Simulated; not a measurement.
# AlGa3N4: other elements on the same sites, part 2 of 3

What happens to the structure of AlGa3N4 under Ga → Sb? Each swap replaces an element on all its sites; cell and atoms are relaxed again.

DFT r2SCAN, scalar-relativistic, plane waves, PAW.

### Step 4. A loose first relaxation (AlSb3N4)

Contents of input.yaml:

```yaml
crystal:
  lattice:
    - [4.6520063361, 0.0, 0.0]
    - [0.0, 4.6520063361, 0.0]
    - [0.0, 0.0, 4.6520063361]
  atoms:
    - { symbol: Al, position: [0.0, 0.0, 0.0] }
    - { symbol: Sb, position: [0.5, 0.5, 0.0] }
    - { symbol: Sb, position: [0.5, 0.0, 0.5] }
    - { symbol: Sb, position: [0.0, 0.5, 0.5] }
    - { symbol: "N", position: [0.7553510551, 0.7553510551, 0.2446489449] }
    - { symbol: "N", position: [0.7553510551, 0.2446489449, 0.7553510551] }
    - { symbol: "N", position: [0.2446489449, 0.7553510551, 0.7553510551] }
    - { symbol: "N", position: [0.2446489449, 0.2446489449, 0.2446489449] }
basis:
  ecutwfc: 500
kpoints:
  mp_grid: { grid: [4, 4, 4] }
hamiltonian:
  xc: r2scan
scf:
  occupations: { method: gaussian, width: 0.1 }
output:
  forces: true
  stress: true
  eigenvalues: true
relax:
  adjacent_minimum: "off"
  f_tol: 0.05
  max_steps: 60
  cell: { stress_tol: 0.5 }
```

Run with:

```console
$ dft run input.yaml --threads 2 --pin off --max-ram 5120MiB --backend cpu --events-out ev --progress --plain --runs-dir out
```

What it wrote:

```text
Warning: RAYON_NUM_THREADS=2 ignored (pool sized by the plan → 2); use --threads N
Engine: dft, x86_64-unknown-linux-gnu
Pseudopotentials: kind: paw
Pseudopotential: Al, paw, valence charge 3, recommended cutoff 500 eV (meta_gga), Al.paw
Pseudopotential: Sb, paw, valence charge 15, recommended cutoff 500 eV (meta_gga), Sb.paw
Pseudopotential: N, paw, valence charge 5, recommended cutoff 500 eV (meta_gga), N.paw
Functional definition: r2SCAN
  parameter k0 = 0.174
  parameter k1 = 0.065
  parameter a1 = 4.9479
  exchange = r2scan_x(k0 = k0, k1 = k1, a1 = a1)
  correlation = r2scan_c
Crystal: 8 atoms, lattice volume = 100.675 Å³
Basis set: ecut = 500 eV, 2517 PW (Γ), exchange–correlation on 144×144×144 points (64 copies of the dense FFT grid, shifted against one another)
Bands: 42, of which v1, the nominal top of the filled ones, is band 34 counted from 1 (33 counted from 0)
Symmetry: 24 space group operations
Space group: P-43m (ITA 215), of the structure as read, at distance tolerance 4.7e-5 Å
k-points: 10 of 64 (time reversal used)
Non-local potential: Al, projectors of the file, l = 0: 2, l = 1: 2, l = 2: 1
Non-local potential: Sb, projectors of the file, l = 0: 2, l = 1: 2, l = 2: 2, l = 3: 2
Non-local potential: N, projectors of the file, l = 0: 2, l = 1: 2, l = 2: 1
PAW form: soft (Blöchl's): semilocal exchange-correlation on the pseudo side does not see the compensation charge
PAW frozen core: Al, regenerated for the run's functional (the file was generated under x = pbe(κ = 0.804, μ = 0.2195149727645171), c = pbe(β = 0.06672455060314922))
PAW frozen core: Sb, regenerated for the run's functional (the file was generated under x = pbe(κ = 0.804, μ = 0.2195149727645171), c = pbe(β = 0.06672455060314922))
PAW frozen core: N, regenerated for the run's functional (the file was generated under x = pbe(κ = 0.804, μ = 0.2195149727645171), c = pbe(β = 0.06672455060314922))
PAW one-centre angular grid: Al, 302 points (default); XC on 160 Gauss nodes
PAW one-centre angular grid: Sb, 590 points (default); XC on 160 Gauss nodes
PAW one-centre angular grid: N, 302 points (default); XC on 160 Gauss nodes
Initial density: superposition of atomic densities (neutral atoms: chi_scale 0, normalization atom), corrected by the library's trained network
Initial wavefunctions: pseudopotential atomic-orbital guess
Functional: x = r2scan, c = r2scan; τ floored in thin density (d = 2e-4 eV/Å³)
SCF iter   1: F=—  HF=-21568.037165 eV  |F-HF|=—  |Δ(HF+E_count)|=         —  Δρ=1.41e-2  dr2=1.66e-1  dr2_τ=3.93e-1  ethr=1.77e-3  ⟨swp⟩=6.1  Hψ=1755  notcnv=0  defer=1
preconditioner: auto → Kerker (q_TF=auto, 2.556 Å⁻¹)  [metal: Δε(μ)=0.034 eV  Ē_g=12.520 eV  σ=0.100 eV  W_gap=0.19  n_scr=26 (ndim 8)  ℏωp=22.8 eV  f_vac=0.003  D(μ)=1.28/eV (n_scr^D=6)]
SCF iter   2: F=—  HF=-21568.286887 eV  |F-HF|=—  |Δ(HF+E_count)|=   2.50e-1  Δρ=9.53e-3  dr2=8.39e-2  dr2_τ=2.06e-3  ethr=2.45e-4  ⟨swp⟩=2.0  Hψ=724  notcnv=0  defer=24
SCF iter   3: F=—  HF=-21568.304071 eV  |F-HF|=—  |Δ(HF+E_count)|=   1.72e-2  Δρ=4.60e-3  dr2=2.47e-2  dr2_τ=4.45e-3  ethr=1.23e-4  ⟨swp⟩=2.5  Hψ=697  notcnv=0  defer=24
SCF iter   4: F=—  HF=-21568.301027 eV  |F-HF|=—  |Δ(HF+E_count)|=   3.04e-3  Δρ=1.67e-3  dr2=3.65e-3  dr2_τ=1.28e-4  ethr=3.63e-5  ⟨swp⟩=2.0  Hψ=505  notcnv=0  defer=24
SCF iter   5: F=—  HF=-21568.300585 eV  |F-HF|=—  |Δ(HF+E_count)|=   4.42e-4  Δρ=4.21e-4  dr2=2.02e-4  dr2_τ=3.90e-6  ethr=5.37e-6  ⟨swp⟩=2.0  Hψ=550  notcnv=0  defer=24
SCF iter   6: F=—  HF=-21568.300630 eV  |F-HF|=—  |Δ(HF+E_count)|=   4.56e-5  Δρ=8.94e-5  dr2=1.37e-5  dr2_τ=2.71e-7  ethr=2.97e-7  ⟨swp⟩=2.2  Hψ=710  notcnv=0  defer=24
SCF iter   7: F=—  HF=-21568.300631 eV  |F-HF|=—  |Δ(HF+E_count)|=   1.89e-7  Δρ=4.05e-5  dr2=3.86e-6  dr2_τ=4.21e-8  ethr=2.01e-8  ⟨swp⟩=2.1  Hψ=569  notcnv=0  defer=24
SCF iter   8: F=—  HF=-21568.300631 eV  |F-HF|=—  |Δ(HF+E_count)|=   4.46e-7  Δρ=1.53e-5  dr2=3.46e-7  dr2_τ=1.23e-8  ethr=5.68e-9  ⟨swp⟩=2.0  Hψ=550  notcnv=0  defer=24
SCF iter   9: F=-21568.300631 eV  HF=-21568.300631 eV  |F-HF|=2.52e-9  |Δ(HF+E_count)|=   3.08e-8  Δρ=3.22e-6  dr2=1.04e-8  dr2_τ=3.19e-10  ethr=1.47e-10  ⟨swp⟩=10.8  Hψ=1861  notcnv=0
SCF 1 converged in 9 iterations: F = -21568.300631 eV  dr2 = 1.04e-8
relax step   1: F+E_penalty+E_count = -21568.30063103 eV  Δ(F+E_penalty+E_count) = +0.000e0 eV  max|allowed force component| = 1.557e0 eV/Å  Δτ_max = 0.0000 Å  P = +43.879 GPa  Ω = 100.675 Å³  (9 SCF iters, dr2 threshold 1.00e-7 eV, accepted)
Crystal: 8 atoms, lattice volume = 116.127 Å³
Basis set: ecut = 500 eV, 2945 PW (Γ), exchange–correlation on 144×144×144 points (64 copies of the dense FFT grid, shifted against one another)
Initial density: handed on by an earlier stage of this run
Initial wavefunctions: those handed on with the density
iter 1 solved again at ethr=6.84e-4 eV; its pass at ethr=3.10e-3 eV (dr2=4.65e-1 eV) is discarded
SCF iter   1: F=—  HF=-21570.081063 eV  |F-HF|=—  |Δ(HF+E_count)|=         —  Δρ=2.12e-2  dr2=4.76e-1  dr2_τ=1.14e0  ethr=6.84e-4  ⟨swp⟩=1.2  Hψ=2469  notcnv=0
preconditioner: auto → Resta (q_TF=auto, 2.495 Å⁻¹)  ε∞=4.7  [insulator: Δε(μ)=0.141 eV  Ē_g=10.994 eV  σ=0.100 eV  W_gap=0.60  n_scr=26 (ndim 8)  ℏωp=21.2 eV  f_vac=0.007  D(μ)=3.00/eV (n_scr^D=18)  ε∞_Penn≈4.7]
SCF iter   2: F=—  HF=-21571.482693 eV  |F-HF|=—  |Δ(HF+E_count)|=    1.40e0  Δρ=1.09e-2  dr2=1.24e-1  dr2_τ=3.06e-3  ethr=6.84e-4  ⟨swp⟩=3.0  Hψ=738  notcnv=0
preconditioner: auto → Kerker (q_TF=auto, 2.495 Å⁻¹)  [metal: Δε(μ)=0.033 eV  Ē_g=11.132 eV  σ=0.100 eV  W_gap=0.18  n_scr=26 (ndim 8)  ℏωp=21.2 eV  f_vac=0.004  D(μ)=2.84/eV (n_scr^D=18)]
SCF iter   3: F=—  HF=-21571.494806 eV  |F-HF|=—  |Δ(HF+E_count)|=   1.21e-2  Δρ=6.58e-3  dr2=5.08e-2  dr2_τ=4.26e-3  ethr=1.83e-4  ⟨swp⟩=2.1  Hψ=686  notcnv=0  defer=2
SCF iter   4: F=—  HF=-21571.487019 eV  |F-HF|=—  |Δ(HF+E_count)|=   7.79e-3  Δρ=1.72e-3  dr2=4.21e-3  dr2_τ=6.57e-4  ethr=7.47e-5  ⟨swp⟩=2.0  Hψ=615  notcnv=0  defer=3
SCF iter   5: F=—  HF=-21571.489406 eV  |F-HF|=—  |Δ(HF+E_count)|=   2.39e-3  Δρ=8.14e-4  dr2=9.89e-4  dr2_τ=1.77e-5  ethr=6.20e-6  ⟨swp⟩=2.1  Hψ=569  notcnv=0  defer=4
SCF iter   6: F=—  HF=-21571.490216 eV  |F-HF|=—  |Δ(HF+E_count)|=   8.10e-4  Δρ=1.84e-4  dr2=5.91e-5  dr2_τ=3.22e-7  ethr=1.45e-6  ⟨swp⟩=2.0  Hψ=594  notcnv=0  defer=4
SCF iter   7: F=—  HF=-21571.490260 eV  |F-HF|=—  |Δ(HF+E_count)|=   4.44e-5  Δρ=5.49e-5  dr2=4.11e-6  dr2_τ=2.67e-7  ethr=8.69e-8  ⟨swp⟩=2.0  Hψ=591  notcnv=0  defer=4
SCF iter   8: F=—  HF=-21571.490261 eV  |F-HF|=—  |Δ(HF+E_count)|=   5.64e-7  Δρ=2.60e-5  dr2=1.19e-6  dr2_τ=4.66e-8  ethr=1.18e-9  ⟨swp⟩=9.0  Hψ=1803  notcnv=0
SCF iter   9: F=-21571.490260 eV  HF=-21571.490260 eV  |F-HF|=3.15e-7  |Δ(HF+E_count)|=   1.28e-7  Δρ=1.57e-5  dr2=4.17e-7  dr2_τ=1.99e-8  ethr=1.18e-9  ⟨swp⟩=4.0  Hψ=1330  notcnv=0
SCF 2 converged in 9 iterations: F = -21571.490260 eV  dr2 = 4.17e-7
relax step   2: F+E_penalty+E_count = -21571.49026007 eV  Δ(F+E_penalty+E_count) = -3.190e0 eV  max|allowed force component| = 8.148e-1 eV/Å  Δτ_max = 0.0728 Å  P = +13.630 GPa  Ω = 116.127 Å³  energy of the carried Pulay correction = -5.192e-3 eV  (9 SCF iters, dr2 threshold 8.00e-7 eV, accepted)
Crystal: 8 atoms, lattice volume = 125.570 Å³
Basis set: ecut = 500 eV, 3191 PW (Γ), exchange–correlation on 144×144×144 points (64 copies of the dense FFT grid, shifted against one another)
iter 1 solved again at ethr=1.76e-4 eV; its pass at ethr=3.10e-3 eV (dr2=1.20e-1 eV) is discarded
SCF iter   1: F=—  HF=-21571.788547 eV  |F-HF|=—  |Δ(HF+E_count)|=         —  Δρ=1.02e-2  dr2=1.20e-1  dr2_τ=5.07e-1  ethr=1.76e-4  ⟨swp⟩=1.1  Hψ=1992  notcnv=0
preconditioner: auto → Kerker (q_TF=auto, 2.463 Å⁻¹)  [metal: Δε(μ)=0.076 eV  Ē_g=10.342 eV  σ=0.100 eV  W_gap=0.41  n_scr=26 (ndim 8)  ℏωp=20.4 eV  f_vac=0.005  D(μ)=4.44/eV (n_scr^D=32)]
SCF iter   2: F=—  HF=-21572.278004 eV  |F-HF|=—  |Δ(HF+E_count)|=   4.89e-1  Δρ=7.18e-3  dr2=6.36e-2  dr2_τ=1.70e-3  ethr=1.76e-4  ⟨swp⟩=2.0  Hψ=690  notcnv=0
SCF iter   3: F=—  HF=-21572.285971 eV  |F-HF|=—  |Δ(HF+E_count)|=   7.97e-3  Δρ=5.54e-3  dr2=4.48e-2  dr2_τ=7.00e-3  ethr=9.35e-5  ⟨swp⟩=2.0  Hψ=681  notcnv=0
SCF iter   4: F=—  HF=-21572.283914 eV  |F-HF|=—  |Δ(HF+E_count)|=   2.06e-3  Δρ=3.28e-3  dr2=1.85e-2  dr2_τ=9.20e-4  ethr=6.59e-5  ⟨swp⟩=1.0  Hψ=420  notcnv=0
SCF iter   5: F=—  HF=-21572.282826 eV  |F-HF|=—  |Δ(HF+E_count)|=   1.09e-3  Δρ=9.49e-4  dr2=1.87e-3  dr2_τ=7.29e-5  ethr=2.73e-5  ⟨swp⟩=2.1  Hψ=520  notcnv=0
SCF iter   6: F=—  HF=-21572.282908 eV  |F-HF|=—  |Δ(HF+E_count)|=   8.15e-5  Δρ=1.08e-4  dr2=1.64e-5  dr2_τ=5.87e-7  ethr=2.75e-6  ⟨swp⟩=2.0  Hψ=551  notcnv=0
SCF iter   7: F=—  HF=-21572.282923 eV  |F-HF|=—  |Δ(HF+E_count)|=   1.48e-5  Δρ=6.43e-5  dr2=8.22e-6  dr2_τ=4.20e-7  ethr=2.41e-8  ⟨swp⟩=2.1  Hψ=601  notcnv=0
SCF iter   8: F=—  HF=-21572.282922 eV  |F-HF|=—  |Δ(HF+E_count)|=   9.58e-7  Δρ=2.59e-5  dr2=1.50e-6  dr2_τ=5.32e-8  ethr=1.21e-8  ⟨swp⟩=2.9  Hψ=784  notcnv=0
SCF iter   9: F=-21572.282921 eV  HF=-21572.282922 eV  |F-HF|=1.86e-7  |Δ(HF+E_count)|=   2.02e-7  Δρ=1.04e-5  dr2=2.65e-7  dr2_τ=9.73e-9  ethr=1.18e-9  ⟨swp⟩=5.8  Hψ=1582  notcnv=0
SCF 3 converged in 9 iterations: F = -21572.282921 eV  dr2 = 2.65e-7
relax step   3: F+E_penalty+E_count = -21572.28292143 eV  Δ(F+E_penalty+E_count) = -7.927e-1 eV  max|allowed force component| = 4.433e-1 eV/Å  Δτ_max = 0.0618 Å  P = +3.929 GPa  Ω = 125.570 Å³  energy of the carried Pulay correction = -8.018e-3 eV  (9 SCF iters, dr2 threshold 8.00e-7 eV, accepted)
[... 13 lines left out ...]
relax step   4: F+E_penalty+E_count = -21572.42970025 eV  Δ(F+E_penalty+E_count) = -1.468e-1 eV  max|allowed force component| = 2.594e-2 eV/Å  Δτ_max = 0.0571 Å  P = -0.660 GPa  Ω = 130.846 Å³  energy of the carried Pulay correction = -9.499e-3 eV  (8 SCF iters, dr2 threshold 8.00e-7 eV, accepted)
[... 10 lines left out ...]
relax step   5: F+E_penalty+E_count = -21572.43168048 eV  Δ(F+E_penalty+E_count) = -1.980e-3 eV  max|allowed force component| = 1.631e-2 eV/Å  Δτ_max = 0.0051 Å  P = +0.150 GPa  Ω = 129.893 Å³  energy of the carried Pulay correction = -9.236e-3 eV  (6 SCF iters, dr2 threshold 8.00e-7 eV, accepted)
Basis set: ecut = 500 eV, 3287 PW (Γ), exchange–correlation on 160×160×160 points (64 copies of the dense FFT grid, shifted against one another)
Initial wavefunctions: pseudopotential atomic-orbital guess (no wavefunctions were taken with the density)
iter 1 solved again at ethr=2.16e-7 eV; its pass at ethr=3.10e-3 eV (dr2=1.47e-4 eV) is discarded
SCF iter   1: F=—  HF=-21572.452554 eV  |F-HF|=—  |Δ(HF+E_count)|=         —  Δρ=4.27e-4  dr2=1.76e-5  dr2_τ=8.70e-5  ethr=2.16e-7  ⟨swp⟩=3.0  Hψ=2761  notcnv=0
preconditioner: auto → Kerker (q_TF=auto, 2.449 Å⁻¹)  [metal: Δε(μ)=0.073 eV  Ē_g=9.983 eV  σ=0.100 eV  W_gap=0.39  n_scr=26 (ndim 8)  ℏωp=20.1 eV  f_vac=0.000  D(μ)=5.49/eV (n_scr^D=32)]
SCF iter   2: F=—  HF=-21572.452721 eV  |F-HF|=—  |Δ(HF+E_count)|=   1.67e-4  Δρ=2.23e-4  dr2=5.36e-6  dr2_τ=1.05e-5  ethr=2.59e-8  ⟨swp⟩=2.0  Hψ=616  notcnv=0
SCF iter   3: F=—  HF=-21572.452758 eV  |F-HF|=—  |Δ(HF+E_count)|=   3.62e-5  Δρ=3.55e-5  dr2=7.16e-7  dr2_τ=4.92e-7  ethr=7.89e-9  ⟨swp⟩=2.0  Hψ=616  notcnv=0
SCF iter   4: F=—  HF=-21572.452758 eV  |F-HF|=—  |Δ(HF+E_count)|=   4.14e-7  Δρ=5.16e-6  dr2=1.76e-8  dr2_τ=3.47e-9  ethr=1.05e-9  ⟨swp⟩=2.0  Hψ=614  notcnv=0
SCF iter   5: F=-21572.452758 eV  HF=-21572.452758 eV  |F-HF|=1.12e-9  |Δ(HF+E_count)|=   2.88e-8  Δρ=1.57e-6  dr2=6.13e-9  dr2_τ=2.28e-10  ethr=1.18e-11  ⟨swp⟩=5.5  Hψ=1454  notcnv=0
SCF 6 converged in 5 iterations: F = -21572.452758 eV  dr2 = 6.13e-9
relax step   6: F+E_penalty+E_count = -21572.45275807 eV  Δ(F+E_penalty+E_count) = -2.108e-2 eV  max|allowed force component| = 1.707e-2 eV/Å  Δτ_max = 0.0000 Å  P = +0.359 GPa  Ω = 129.893 Å³  stress off target by 3.59e-1 GPa  SCF on the basis re-selected at this cell (its energy is not comparable with the rows above)  (5 SCF iters)
basis re-selected at this cell: Δ(F+E_penalty+E_count) = -2.108e-2 eV, ΔP = +0.209 GPa vs the last step (what re-selecting the basis moved, of the pressure what is left beyond the Pulay correction that the steps carried, after the strain that the cell walked since its last selection, with what the two solves' SCF thresholds leave and, on support functions, any second-order correction that the steps lacked; it is no measure of the basis error at this ecutwfc). The dense FFT grid was sized anew with the basis: this SCF ran on 40×40×40 points, the steps before it on 36×36×36, so part of this shift can come from that change (see relax.cell in the input reference). This SCF's stress stands 3.59e-1 GPa from its target on what of the cell is left free (relax.cell.stress_tol is 5.00e-1 GPa) and its largest allowed force component is 1.71e-2 eV/Å (relax.f_tol is 5.00e-2 eV/Å): within both
SCF converged after 5 iterations
Free energy (F): -21572.452758 eV
Harris-Foulkes:  -21572.452758 eV  (|F-HF|=1.12e-9)
Internal energy: -21572.425282 eV  (E = F + TS)
E sigma→0 (E₀):  -21572.439020 eV
Entropy (-TS):   -0.027476 eV (-3.434 meV/atom)
Fermi energy:    10.370330 eV
--- Per-component energies (eV) ---
  E_band       = -502.590414
  E_kinetic    = 1157.676390
  E_local      = -5561.027740  (includes V_loc(G=0)·N_el)
  E_nonlocal   = 1279.955222
  E_hartree    = 2423.421928
  E_xc         = -655.493648
  E_vxc        = -676.586895  (∫ρ·V_xc dr)
  E_paw        = -14788.190489  (= ΣΔE_a)
  E_vpaw       = -1591.964769  (= ΣTr[D̂ρ^β])
  E_aug_tail   = 0.000058  (compensation charges beyond the density's cutoff)
  E_vtau       = 42.513497  (kinetic-family band-sum trace: ∫τ·v_τ [+ j·A + Jᵃ·Aᵃ] dr)
  E_ewald      = -5430.106748
  E_core_change = 1.339745  (= ΣΔE_core)
  E_smearing   = -0.027476  (= −TS)
  E_closure    = -0.000000  (closes the sum)
  Σ components = -21572.452758   (vs F -21572.452758, Δ=0.00e0)
--- Forces (eV/Å), atoms counted from 1 ---
  atom   1  Al    -0.00000000    -0.00000000    -0.00000000
  atom   2  Sb     0.00000000    -0.00000000    -0.00000000
  atom   3  Sb     0.00000000    -0.00000000    -0.00000000
  atom   4  Sb    -0.00000000    -0.00000000    -0.00000000
  atom   5  N     -0.01707412    -0.01707412     0.01707412
  atom   6  N     -0.01707412     0.01707412    -0.01707412
  atom   7  N      0.01707412    -0.01707412    -0.01707412
  atom   8  N      0.01707412     0.01707412     0.01707412
  max |Σ_I F_I| component: 9.71e-17 eV/Å
--- Stress (GPa, compression-positive) ---
        0.358680       0.000000      -0.000000
        0.000000       0.358680      -0.000000
       -0.000000      -0.000000       0.358680
  P = ⅓ Tr σ = 0.3587 GPa (3.587 kbar)
--- Band table (eV; the first three rows and the last of 10) ---
  k-point 0: bands = ["-20.5337", "-20.5337", "-20.5337", "-20.5188", "-20.4857", "-20.4857", "-20.4598", "-20.4598", "-20.4595", "-20.4595", "-20.4595", "-20.4566", "-20.4566", "-20.4566", "-20.4271", "-7.3752", "-5.2111", "-5.2111", "-5.2111", "0.1490", "0.1490", "0.9000", "5.1740", "5.1740", "5.1740", "5.1952", "5.1952", "5.1952", "6.6771", "7.0258", "7.0258", "7.0258", "9.5574", "9.5574", "9.5574", "9.7385", "9.7385", "13.6085", "13.6085", "13.6085", "14.1596", "16.5675"]
  k-point 1: bands = ["-20.5323", "-20.5234", "-20.5234", "-20.5145", "-20.4897", "-20.4856", "-20.4684", "-20.4684", "-20.4623", "-20.4585", "-20.4585", "-20.4582", "-20.4573", "-20.4549", "-20.4311", "-7.1364", "-5.6464", "-5.1910", "-5.1910", "0.2614", "0.4336", "1.0920", "4.6522", "4.7142", "4.7142", "4.8919", "5.4276", "5.4276", "5.4568", "6.8742", "6.8742", "8.3657", "9.8590", "10.0557", "10.3470", "10.3470", "10.5046", "12.5387", "13.9123", "13.9123", "15.0468", "15.7310"]
  k-point 2: bands = ["-20.5307", "-20.5076", "-20.5041", "-20.5041", "-20.4962", "-20.4880", "-20.4880", "-20.4855", "-20.4641", "-20.4587", "-20.4587", "-20.4577", "-20.4570", "-20.4485", "-20.4377", "-6.5185", "-6.4396", "-5.1707", "-5.1707", "0.3889", "0.6477", "1.3896", "4.1839", "4.3649", "4.3649", "4.6431", "4.7737", "5.9139", "5.9139", "6.3381", "6.3381", "9.3545", "9.9825", "10.9645", "11.0665", "11.2183", "11.5784", "11.5784", "13.9484", "13.9484", "14.7229", "14.7229"]
  k-point 9: bands = ["-20.5131", "-20.5131", "-20.5131", "-20.4940", "-20.4940", "-20.4940", "-20.4888", "-20.4883", "-20.4883", "-20.4883", "-20.4501", "-20.4501", "-20.4371", "-20.4371", "-20.4371", "-5.8118", "-5.8118", "-5.8118", "-5.6302", "-0.0010", "-0.0010", "-0.0010", "2.1079", "5.9628", "5.9628", "5.9628", "6.6130", "6.6130", "6.6130", "6.8066", "6.8066", "8.4418", "8.4418", "8.4418", "9.8225", "13.1471", "13.1471", "13.3223", "13.3223", "13.3223", "14.6924", "14.6924"]
--- Relaxed structure (5 steps of the walk, 5 accepted, 1 SCFs on fresh bases) ---
  F+E_penalty+E_count = -21572.45275807 eV   max|allowed force component| = 1.707e-2 eV/Å   (the final SCF, on the basis selected at the relaxed cell)
  cell:  # Å, volume = 129.8935 Å³
    - [5.0644132274915, 8.987673073807101e-34, -8.345696425678023e-34]
    - [-8.987673073807101e-34, 5.0644132274915, 2.246918268451775e-33]
    - [-1.861732279574328e-33, 2.246918268451775e-33, 5.0644132274915]
  atoms:
    - { symbol: Al, position: [1.9810201879159248e-19, 4.1951015744101435e-19, 7.807550152374435e-19] }
    - { symbol: Sb, position: [0.5, 0.5, 7.807550152374437e-19] }
    - { symbol: Sb, position: [0.5, 4.195101574410159e-19, 0.5] }
    - { symbol: Sb, position: [1.9810201879158766e-19, 0.5, 0.5] }
    - { symbol: N, position: [0.7797743016657485, 0.7797743016657485, 0.22022569833425143] }
    - { symbol: N, position: [0.7797743016657485, 0.22022569833425143, 0.7797743016657485] }
    - { symbol: N, position: [0.22022569833425143, 0.7797743016657485, 0.7797743016657485] }
    - { symbol: N, position: [0.22022569833425143, 0.22022569833425143, 0.22022569833425143] }
```

Run time: 70 s. Hardware: 2 threads of Intel Xeon at 2.50GHz (Skylake/Cascade Lake), shared host; peak memory 0.66 GiB.

The steps of the relaxation:

```csv
step,energy from step 1 (eV/cell),largest force component (eV/Å),pressure (GPa),volume (Å³)
1,0.0000,1.5571,43.88,100.67
2,-3.1896,0.8148,13.63,116.13
3,-3.9823,0.4433,3.93,125.57
4,-4.1291,0.0259,-0.66,130.85
5,-4.1310,0.0163,0.15,129.89
6,-4.1521,0.0171,0.36,129.89
```

Step 1 is the start. Step 6 repeats the geometry before it on a plane-wave basis chosen anew for that cell, so its energy need not be comparable with the rows above.

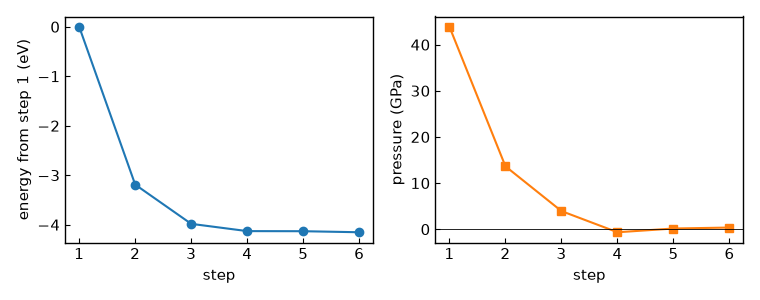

Energy and pressure along the relaxation.

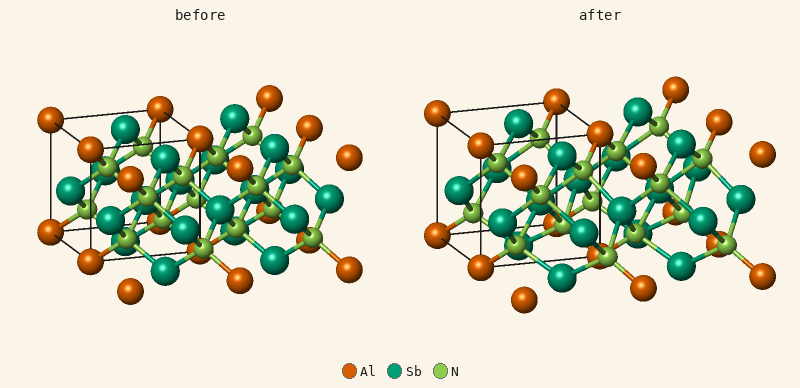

Before and after, at one scale.

|  | before | after | change |
| --- | --- | --- | --- |
| a (Å) | 4.652 | 5.064 | +8.9 % |
| b (Å) | 4.652 | 5.064 | +8.9 % |
| c (Å) | 4.652 | 5.064 | +8.9 % |
| volume (Å³/atom) | 12.58 | 16.24 | +29.0 % |
| shortest distance (Å) | 1.971 | 1.932 | -2.0 % |
| space group (0.01 Å) | P-43m | P-43m | same |

Forces and stress were held to the start's 24 operations: a distortion of lower symmetry was not tested.

[end of part 2 of 3]
